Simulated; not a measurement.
# Sc_Zr in ZrO2 (P2_1/c), charge −1, part 2 of 2

How does the lattice of ZrO2 (P2_1/c) respond to Sc_Zr at charge −1, and which states lie at the filling edge? The model is a cell of 96 host atoms with 1 Zr taken out and 1 Sc put in.

Plane-wave PAW DFT, r2SCAN; relaxation and single points of a defect supercell at fixed charge in a uniform background.

So far: Set-up; Relaxing the atoms, r2SCAN.

**3. Single point**

Level of this step: plane-wave PAW DFT, r2SCAN; single point of a charged defect supercell on the structure relaxed with r2SCAN; PAW set soft_1.

The relaxed structure is kept and the sampling changed to a 2×2×2 shifted mesh. This run also reports how far each state near the gap is spread.

The sampling is now a 2×2×2 shifted mesh.

qm1.point/input.yaml reads:

```yaml
crystal:
  checkpoint: "../qm1.relax.run"
  host: checkpoint
total_charge: -1
basis:
  ecutwfc: 500
  xc_grid: 2
hamiltonian:
  xc: r2scan
  pseudopotentials: { kind: paw, paw: { folder: soft_1 } }
kpoints:
  mp_grid: { grid: [2, 2, 2], shift: [0.5, 0.5, 0.5] }
scf:
  occupations: { method: fermi_dirac, width: 0.01 }
  max_iter: 60
output:
  forces: true
  eigenvalues: true
  charged_corrections:
    epsilon: [[5.41, 0.0, 0.17], [0.0, 5.46, 0.0], [0.17, 0.0, 5.06]]
    static_epsilon: [[24.57, 0.0, 1.56], [0.0, 22.75, 0.0], [1.56, 0.0, 17.9]]
    defect_position: [0.638072, 0.521056, 0.60488]
  eigenstates: { localisation: true }
  populations: true
  band_densities: [{ bands: [v1, v1] }, { bands: [c1, c1] }]
  write_density: true
  write_potential: true
  volumetric_format: npy
  elf: true
checkpoint:
  read: "../qm1.relax.run"
  write: "../qm1.point.run"
  compress: false
  write_wavefunctions: false
  write_every: 100000
```

Run with:

```sh
> dft run input.yaml --threads 8 --pin off --max-ram 15073MiB --backend cpu --events-out ev --progress --plain --runs-dir out
```

Numbers of over 12 decimals in the logs are rounded to 6 here.

Output:

```text
[...]
crystal.checkpoint: the structure is that of <dir>, a `relax` run, at its step 7: its result, under r2scan at a charge of -1 e; 96 atoms read, 0 with a starting moment; crystal.structure_sha256 for this input is
[...]
Crystal: 96 atoms, lattice volume = 1132.759 Å³
Basis set: ecut = 500 eV, 28759 PW (Γ), exchange–correlation on 160×160×160 points (8 copies of the dense FFT grid, shifted against one another)
Bands: 480, of which v1, the nominal top of the filled ones, is band 384 counted from 1 (383 counted from 0)
Symmetry: 1 space group operations
[...]
k-points: 4 of 8 (time reversal used)
[...]
Stability of the state it starts from, as read at its close in the unpolarized treatment: not read negative (Ritz values of 1 − χ₀K, real part plus size of imaginary part, from 0.95 to 1.4, by its mixing steps under no symmetry)
[...]
SCF iter   4: F=-168757.078702 eV  HF=-168757.078702 eV  |F-HF|=8.73e-9  |Δ(HF+E_count)|=   2.53e-9  Δρ=1.70e-6  dr2=1.83e-8  dr2_τ=1.97e-9  ethr=1.30e-11  ⟨swp⟩=10.5  Hψ=12085  notcnv=0
SCF 1 converged in 4 iterations: F = -168757.078702 eV  dr2 = 1.83e-8
[...]
SCF converged after 4 iterations
Free energy (F): -168757.078702 eV
[...]
Internal energy: -168757.078702 eV  (E = F + TS)
E sigma→0 (E₀):  -168757.078702 eV
Fermi energy:    12.030203 eV
[...]
--- Forces (eV/Å), atoms counted from 1 ---
  atom   1  Zr     0.00177079    -0.00031828    -0.00107591
  atom   2  Zr    -0.00223858     0.00024056     0.00515286
  [... 21 atoms left out ...]
  atom  24  O      0.00368304    -0.00178633    -0.00153462
  [... 33 atoms left out ...]
  atom  58  O      0.00037803     0.00245215    -0.00375503
  [... 9 atoms left out ...]
  atom  68  O     -0.00195243    -0.00002725     0.00617074
  [... 8 atoms left out ...]
  atom  77  O     -0.00347626     0.00377556     0.00167291
  [... 9 atoms left out ...]
  atom  87  Zr     0.00443175    -0.00131094    -0.00297394
  atom  88  Sc     0.00337241    -0.00514202     0.00426899
  [... 1 atom left out ...]
  atom  90  O      0.00586812     0.00084392     0.00219343
  atom  91  O      0.00128681    -0.00507993     0.00503613
  [... 1 atom left out ...]
  atom  93  O     -0.00147729    -0.00102398    -0.00610592
  [... 3 atoms left out ...]
  max |Σ_I F_I| component: 1.43e-3 eV/Å
[...]
F Makov-Payne    = n/a  (the rows are of the electrons' constant alone; dft place-levels tells what screens the charge)
[...]
--- Band table (eV) ---
[...]
[... further k-points left out ...]
--- Löwdin populations: 96 sites ---
  site symbol       q [e]
     0     Zr     10.4586
     1     Zr     10.4583
  [... 21 atoms left out ...]
    23      O      6.6979
  [... 33 atoms left out ...]
    57      O      6.7478
  [... 9 atoms left out ...]
    67      O      6.7561
  [... 8 atoms left out ...]
    76      O      6.6959
  [... 9 atoms left out ...]
    86     Zr     10.4595
    87     Sc      9.7676
  [... 1 atom left out ...]
    89      O      6.7059
    90      O      6.7568
  [... 1 atom left out ...]
    92      O      6.7527
  [... 3 atoms left out ...]
  spilling = 0.004171 (of n_electrons = 768.000000)
--- Band densities, each state counted as filled ---
  window                                       electrons  max residual (eV)  cut levels
  bands: [v1, v1]                               2.000000             3.1e-9           0
  bands: [c1, c1]                               2.000000             1.0e-4           0
```

The job ended after 2.1 min (8 threads of Arm Neoverse V2, shared host; peak memory 11 GiB; 17 min of CPU time).

The column dr2 measures how far the density is from self-consistency, as an energy; F and HF (Harris–Foulkes) agree once it is small.

Under r2SCAN at a 2×2×2 shifted mesh the largest force component on this structure is 0.01 eV/Å.

States next to the filling edge at the first k-point, on the run's own zero (eigenstates.tsv). The participation number counts the atoms that a state is spread over, of 96; bands count from 0.

| spin | band | energy (eV) | occupation | participation | largest share on | share |
| --- | --- | --- | --- | --- | --- | --- |
| both | 378 | 9.512 | 2.00 | 45.8 | O90 | 0.05 |
| both | 379 | 9.534 | 2.00 | 44.1 | O90 | 0.07 |
| both | 380 | 9.618 | 2.00 | 57.9 | O24 | 0.04 |
| both | 381 | 9.652 | 2.00 | 40.9 | O90 | 0.05 |
| both | 382 | 9.816 | 2.00 | 24.3 | O96 | 0.06 |
| both | 383 | 9.861 | 2.00 | 23.1 | O90 | 0.09 |
| both | 384 | 14.213 | 0.00 | 61.1 | Zr4 | 0.03 |
| both | 385 | 14.318 | 0.00 | 64.6 | Zr73 | 0.03 |
| both | 386 | 14.417 | 0.00 | 62.7 | Zr4 | 0.03 |
| both | 387 | 14.513 | 0.00 | 53.1 | Zr40 | 0.04 |
| both | 388 | 14.545 | 0.00 | 43.2 | Zr74 | 0.05 |

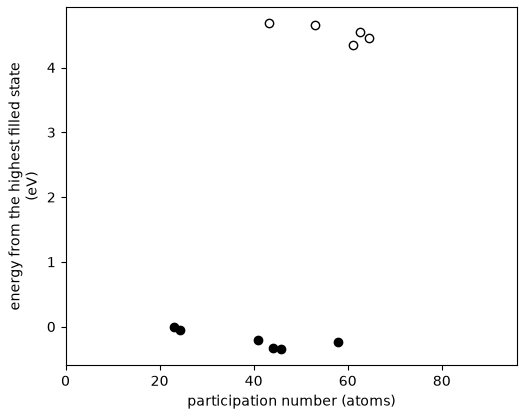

States next to the filling edge at the first k-point: energy against spread. Filled marks are occupied, open marks empty.

Under r2SCAN at the first k-point of a 2×2×2 shifted mesh, the highest filled state is spread over 23 of 96 atoms, and the lowest empty one, 4.35 eV above it, is spread over 61 of 96 atoms.

Löwdin populations of the atoms near the centre, and their excess over far atoms of the same element, which can also hold differences between inequivalent host sites (the log counts sites from 0):

| atom | distance from the centre (Å) | electrons | excess |
| --- | --- | --- | --- |
| Sc88 | 0.03 | 9.768 | - |
| O90 | 2.06 | 6.706 | -0.029 |
| O24 | 2.09 | 6.698 | -0.037 |
| O68 | 2.18 | 6.756 | 0.022 |
| O77 | 2.18 | 6.696 | -0.039 |
| O91 | 2.20 | 6.757 | 0.022 |
| O58 | 2.29 | 6.748 | 0.013 |
| O93 | 2.30 | 6.753 | 0.018 |

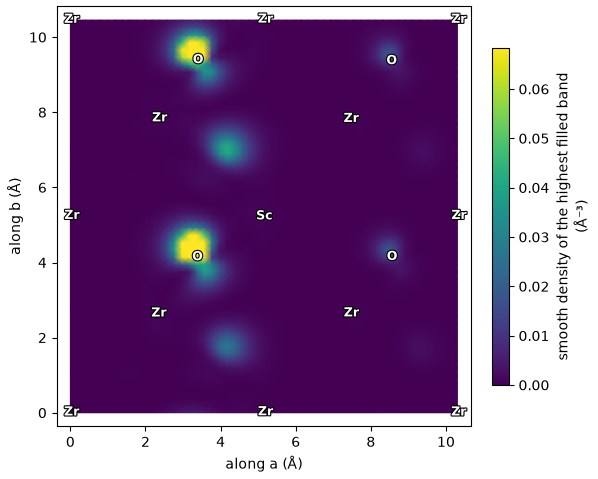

Smooth density of the highest filled band in the ab plane at fractional z = 0.605, through the centre, with atoms of Zr and O and Sc within 0.45 Å of it.

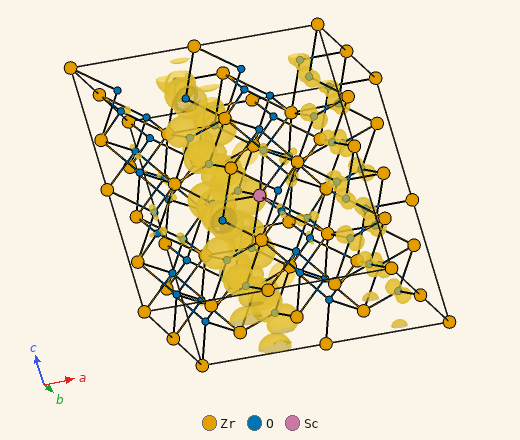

Surface of smooth density of the highest filled band = 0.0075 Å⁻³, which holds about 70 % of the integral of its size. Bonds to atoms that aren't drawn are left out.

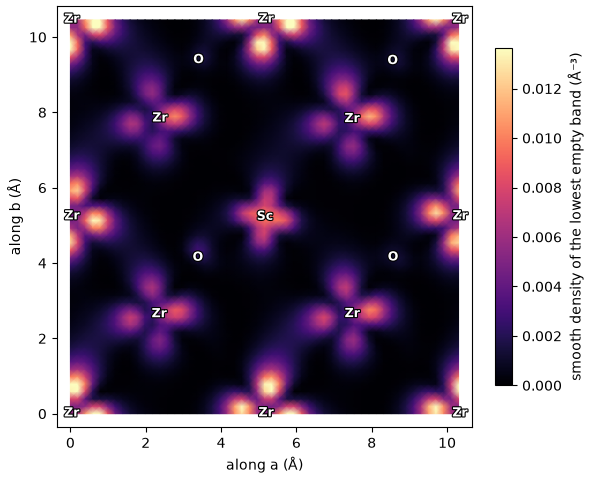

Smooth density of the lowest empty band in the ab plane at fractional z = 0.605, through the centre, with atoms of Zr and O and Sc within 0.45 Å of it.

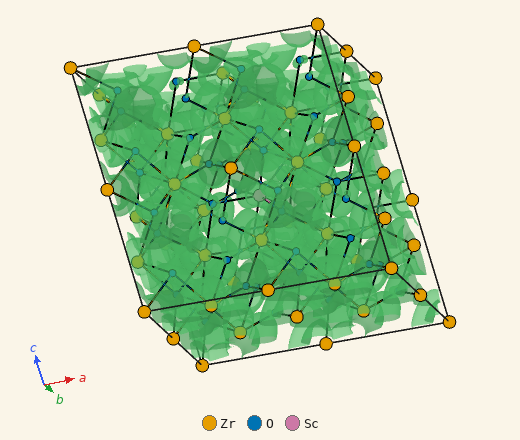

Surface of smooth density of the lowest empty band = 0.0022 Å⁻³, which holds about 70 % of the integral of its size. Bonds to atoms that aren't drawn are left out.

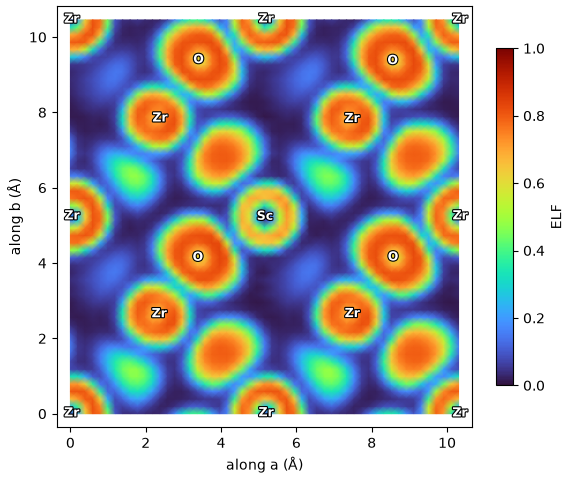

ELF in the ab plane at fractional z = 0.605, through the centre, with atoms of Zr and O and Sc within 0.45 Å of it. It is the smooth field of the valence electrons, not physical close to the nuclei.

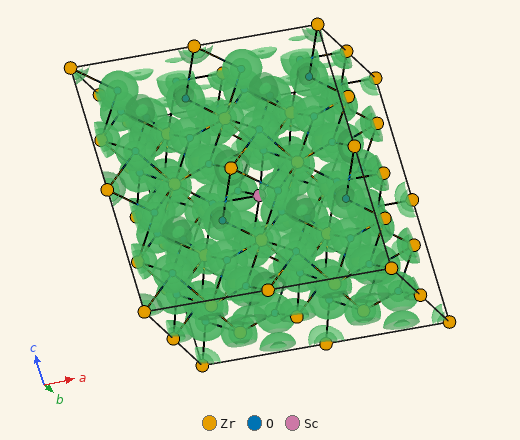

Surface of ELF = 0.76. Bonds to atoms that aren't drawn are left out.

From the caveats of place-levels on the r2SCAN run of this state at a 2×2×2 shifted mesh, each cut to its opening words:

- charge −1: it parts from the run at its places by a charge that spreads by about 4.2 Å along one vector (1.8 Å or more is wide), by its potential at epsilon [[5.41, 0, [...]

**4. Summary of results**

```json
{
  "charge": "−1",
  "total moment": "none, the run has no spin polarisation",
  "energy gained in the first finished relaxation of this state as set up": "2.24 eV, from the randomly displaced start",
  "largest displacement from the ideal sites": "0.04 Å",
  "neighbours of Sc88": "O 2.07, O 2.07, O 2.16, O 2.19, O 2.21, O 2.28, O 2.32 Å",
  "move of Sc88 off its site": "0.03 Å",
  "highest filled state at the first k-point": "spread over 23 of 96 atoms",
  "lowest empty state at the first k-point": "4.35 eV above it, spread over 61 of 96 atoms"
}
```

**Reading.** At charge −1 the cell relaxes by 2.24 eV from its start (a figure that depends in part on that start) in its first finished relaxation; after the last one (r2SCAN) atoms stand up to 0.04 Å from the ideal sites; at the first k-point the highest filled state is spread over 23 of 96 atoms and the lowest empty one lies 4.35 eV above it. place-levels (r2SCAN) holds charge −1 at 0 μB, and puts (0/−1) at 0.05 eV above the valence top, with a gap of 4.16 eV. The energy fell by 2.242 eV from the randomly displaced start; against the sites as typed, O93 ends farthest off, by 0.04 Å, once the mean shift is taken out. Against a neutral run at the same places, place-levels reads the difference in charge as wide (4.23 Å where it is widest against the cell, wide from 1.81 Å); the carrier so read can be that of either run. Keep in mind: r2SCAN makes the gap too small and tends to spread out bound carriers.

[Logs are printed without paths, hosts, clocks, repeated set-up lines and the standing remarks that a program may print on its own settings, such as how far it seeks lower states.]

[Hosts, paths, dates, database ids (printed as entryN), source tags and the programs' standing remarks are cut or masked in the printed files.]

[A defect's name tells the site on which it was built; relaxed atoms can leave that site.]

[For some hosts the program warned that the k-mesh of the response run may be too coarse for force constants and the static dielectric constant; such warnings are not shown here.]
